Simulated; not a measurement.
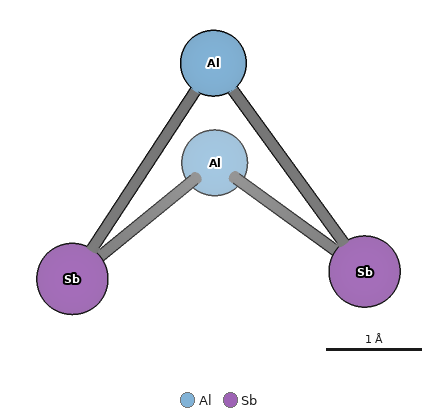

**Figure 1.** The structure (ball-and-stick view, seen at a tilt). Sticks mark near contacts.

# Single-point calculation of Al2Sb2 (charge +1)

- system: Al2Sb2, charge +1, multiplicity 2
- method: UKS r2SCAN-D4/def2-TZVP

The geometry comes from this level: PBE-D4/def2-SVP.

The input:
```yaml
crystal:
  periodic: [false, false, false]
  atoms:
    - {symbol: Al, position_ang: [-0.545486, -1.063250, -1.199262]}
    - {symbol: Al, position_ang: [-0.798001, -0.142392, 1.429947]}
    - {symbol: Sb, position_ang: [1.694417, -0.447495, 0.351200]}
    - {symbol: Sb, position_ang: [-0.350930, 1.653127, -0.581885]}
basis:
  gaussian: {orbitals: def2-TZVP, initial_orbitals: start.molden}
total_charge: 1
magnetization: {spin_polarized: true, initial_magnetization: 1}
hamiltonian: {xc: r2scan, dispersion: d4}
scf: {omitted_lower_state_checks: [starts]}
output: {orbitals: {seedname: orbitals}}
```

Command:
```bash
dft run in.yaml --threads 4 --pin off --events-out ev --progress --plain --max-ram 4787MiB
```

The program's output:
```
Functional definition: r2SCAN
  name "r2SCAN"
  cite "Furness, Kaplan, Ning, Perdew & Sun, J. Phys. Chem. Lett. 11, 8208 (2020) doi:10.1021/acs.jpclett.0c02405"
  cite "Furness, Kaplan, Ning, Perdew & Sun, J. Phys. Chem. Lett. 11, 9248 (2020) doi:10.1021/acs.jpclett.0c03077"
  parent r2scan
  parameter k0 = 0.174
  parameter k1 = 0.065
  parameter a1 = 4.9479
  exchange = r2scan_x(k0 = k0, k1 = k1, a1 = a1)
  correlation = r2scan_c
these checks for a lower state are left out or cut short: starts
1284 factors; their error is unknown
mean field evaluation 1: about -26266.4952 eV, gradient 5.1e0 eV
mean field evaluation 2: about -26266.5597 eV, gradient 1.2e-1 eV
mean field evaluation 4: about -26266.5478 eV, gradient 1.0e-2 eV
mean field evaluation 8: about -26266.5478 eV, gradient 1.9e-5 eV
mean field -26266.54776985 eV, -965.2778264365 hartree, gradient 5.7e-6 eV, S^2 1.750221; 0 other end points of the search recorded, 0 dependent functions left out
reference -26266.54778881 eV, -965.2778271331 hartree; 36, 35 occupied and 138, 139 virtual orbitals, 1284 factors
Total energy: -26266.58299860 eV, -965.2791210690 hartree
Checks for a lower state left out: starts
```

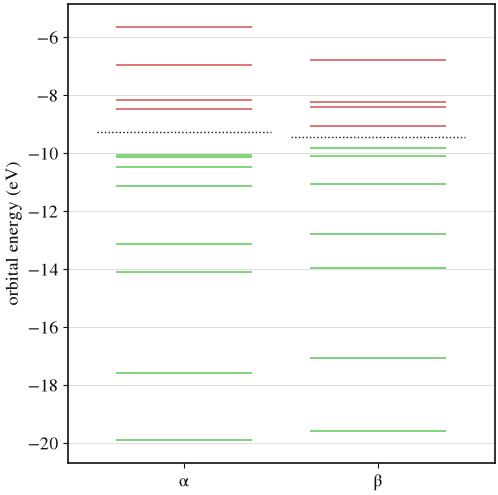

**Figure 2.** Orbital energies near the frontier for α and β spins; the dotted line parts filled from empty levels, and levels within 0.02 eV of each other stand side by side. α: highest filled −10.06 eV, lowest empty −8.50 eV, 1.56 eV apart; β: highest filled −9.83 eV, lowest empty −9.08 eV, 0.75 eV apart.

Summary:

```tsv
quantity	value
outcome	converged
total energy	−26266.5830 eV
mean-field energy	−26266.5478 eV
dispersion energy	−0.0352 eV
⟨S²⟩	1.750
SCF solution under orbital rotations	stable
HOMO (either spin)	−9.83 eV
LUMO (either spin)	−9.08 eV
hardware	4 threads of Arm Neoverse V2, 23 GiB of memory available, shared host
wall time	23 s (CPU time 87 s)
peak memory	0.54 GiB
```

Remarks:

⟨S²⟩ is 1.75 against 0.75 for a pure state: the solution is spin-contaminated.
